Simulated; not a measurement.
# H₃S+ (triplet): trial inputs and their diagnosis at distance S1–H3 = 4.029 Å

2 inputs are run for H₃S+ (triplet) as typed; the log has to tell whether the result can be used and what must change.

Computed with an electronic-structure code, Gaussian basis. Level: the settings change from run to run.

23 further runs of the same task are left out: 1 for a mislabelled method, 16 that didn't finish, 6 set aside as unsound or not needed.

## 1. What is computed

The geometry derives from a PBE0/def2-TZVP stationary point (not a proven minimum). One bond is set to the value named and the two fragments are kept rigid.

4 atoms, charge 1, spin multiplicity 3.

Atoms are counted from 1 here; the program's logs count them from 0.

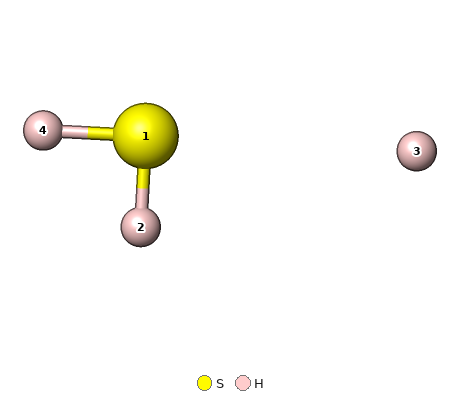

The structure; sulfur yellow, hydrogen pink; atoms are numbered from 1 in the order of the file.

## 2. Try 1

Input file in.yaml:

```yaml
crystal:
  periodic: [false, false, false]
  atoms:
    - {symbol: S, position_ang: [0.000000, -0.039195, -0.072068]}
    - {symbol: H, position_ang: [0.000000, 1.318285, -0.072068]}
    - {symbol: H, position_ang: [0.000000, -0.034130, 3.956929]}
    - {symbol: H, position_ang: [0.000000, -0.037284, -1.592195]}
basis:
  gaussian: {orbitals: def2-mTZVP}
total_charge: 1
magnetization: {spin_polarized: false, initial_magnetization: 2}
correlation: {method: sc_nevpt2, electrons: valence, active_space: {window: {electrons: 6, orbitals: 4}}}
scf: {lower_state_search: light}
output: {forces: true}
```

Started as:

```sh
$ dft run in.yaml --threads 1 --pin off --events-out ev --progress --plain --max-ram 2393MiB
```

What it wrote:

```text
Functional definition: HF
  name "HF"
  cite "Fock, Z. Phys. 61, 126 (1930) doi:10.1007/BF01340294"
  parent pbe
  exchange = exact_x
  correlation = 0
303 factors; integrals over basis functions are off by at most 8.6e-4 eV
mean field evaluation 1: about -10852.0369 eV, gradient 1.1e1 eV
mean field evaluation 2: about -10852.0379 eV, gradient 1.1e1 eV
mean field evaluation 4: about -10852.8372 eV, gradient 1.4e0 eV
mean field evaluation 8: about -10852.8703 eV, gradient 2.5e-4 eV
mean field -10852.87026706 eV, -398.8356259749 hartree, gradient 8.6e-7 eV, S^2 2.000000; 0 other end points of the search recorded, 0 dependent functions left out
reference -10852.87026706 eV, -398.8356259749 hartree; 10, 8 occupied and 21, 23 virtual orbitals, 303 factors
state -10852.87026706 eV, -398.8356259749 hartree
state -10852.87026706 eV, -398.8356259749 hartree; corrected -10855.73719835 eV, -398.9409837564 hartree
WARN: 2 active orbitals are nearly empty or full. The corrections depend on them more than the energy does, and are more stable in an active space without them
the calculation of the forces begins
Error: an active orbital is full or empty, and SC-NEVPT2 has no forces then: leave it out of the active space
```

Run time: 0.99 s. Hardware: 1 thread of AMD EPYC, shared host.

What is wrong: The run stopped with an error. It says: «an active orbital is full or empty, and SC-NEVPT2 has no forces then: leave it out of the active space». Cure: drop the forces, or choose an active space whose orbitals are all partly filled.

## 3. Try 2

Input file in.yaml:

```yaml
crystal:
  periodic: [false, false, false]
  atoms:
    - {symbol: S, position_ang: [0.000000, -0.039195, -0.072068]}
    - {symbol: H, position_ang: [0.000000, 1.318285, -0.072068]}
    - {symbol: H, position_ang: [0.000000, -0.034130, 3.956929]}
    - {symbol: H, position_ang: [0.000000, -0.037284, -1.592195]}
basis:
  gaussian: {orbitals: def2-TZVPP}
total_charge: 1
magnetization: {spin_polarized: false, initial_magnetization: 2}
correlation: {method: ccsdtq, electrons: all}
accuracy: high
```

Launched as before.

What it wrote:

```text
Functional definition: HF
  name "HF"
  cite "Fock, Z. Phys. 61, 126 (1930) doi:10.1007/BF01340294"
  parent pbe
  exchange = exact_x
  correlation = 0
1233 factors; integrals over basis functions are off by at most 3.6e-9 eV
mean field evaluation 1: about -10852.4565 eV, gradient 1.2e1 eV
mean field evaluation 2: about -10852.4599 eV, gradient 1.2e1 eV
mean field evaluation 4: about -10853.2631 eV, gradient 1.6e0 eV
mean field evaluation 8: about -10853.2953 eV, gradient 1.4e-3 eV
mean field evaluation 16: about -10852.4562 eV, gradient 1.2e1 eV
mean field evaluation 32: about -10850.1478 eV, gradient 1.1e-2 eV
mean field -10853.29528103 eV, -398.8512449500 hartree, gradient 2.7e-8 eV, S^2 2.000000; 1 other end points of the search recorded, 0 dependent functions left out
mean field evaluation 64: about -10853.4675 eV, gradient 3.7e-4 eV
determinant -10853.29528103 eV, -398.8512449500 hartree, with singles and doubles -10862.69681656 eV, -399.1967450084 hartree
determinant -10850.14784402 eV, -398.7355787736 hartree, with singles and doubles -10859.66163291 eV, -399.0852040663 hartree
reference -10853.29528103 eV, -398.8512449500 hartree; 10, 8 occupied and 74, 76 virtual orbitals, 1233 factors
Error: with its amplitudes the run needs 402.54 GiB of memory by its plan, which may be too low or too high, and 2.33 GiB are given
refused for memory
```

Wall time 15 s (1 thread of AMD EPYC, shared host).

What is wrong: The run was refused for memory. The method is too large for the memory allowed. Cure: freeze cores, shrink the basis or take a lower level.

## 4. How the runs ended

```tsv
try	level	ended	cause	time
1	NEVPT2(6,4)/def2-mTZVP	stopped by an error	an active orbital is full or empty, and SC-NEVPT2 has no forces then: leave it out of the active space	0.99 s
2	CCSDTQ on ROHF/def2-TZVPP	out of memory	the method is too large for the memory allowed	15 s
```

1 stopped by an error, 1 out of memory.
